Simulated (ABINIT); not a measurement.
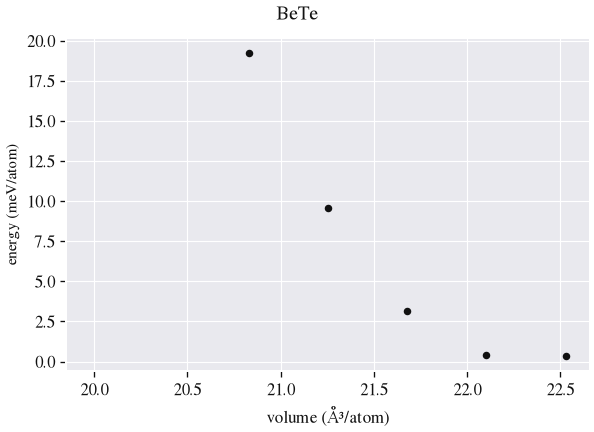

The plot gives the computed energy against volume for BeTe, space group F-43m (No. 216).

Cell as given: a = 3.917 Å, b = 3.917 Å, c = 3.917 Å, α = 60.00°, β = 60.00°, γ = 60.00°; 2 atoms.

Calculation (ABINIT 10.8.3): plane-wave DFT, no spin polarisation; energies at scaled volumes of the given cell, shape and fractions fixed, counted from the fit's minimum, third-order Birch-Murnaghan fit. Level: PBE with D3.

```json
{"setting": "k mesh", "value": "8×8×8"}
{"setting": "occupations", "value": "Fermi–Dirac"}
{"setting": "smearing width", "value": "0.05 eV"}
{"setting": "potentials", "value": "JTH PAW PBE v2.0"}
{"setting": "wave cutoff", "value": "408.2 eV"}
{"setting": "program settings", "value": "ecut fine grid 816.342 eV"}
```

The points at volume 19.98 Å³/atom and 20.40 Å³/atom are left out of the plot. What values does the calculation give there?

```
volume (Å³/atom)  energy (meV/atom)
           19.98              51.94
           20.40              33.59
```

Caveats: pressures at fixed basis lie under the slope of the energies; the cutoff is too low for a sound stress, which is left out.

Time and hardware: the PBE+D3 equation of state behind this (2 atoms in its input) needed 46 s on one thread of Arm Neoverse V1. Launch command: `abinit run.abi > log 2>&1`. The host was shared, so the time is rough.
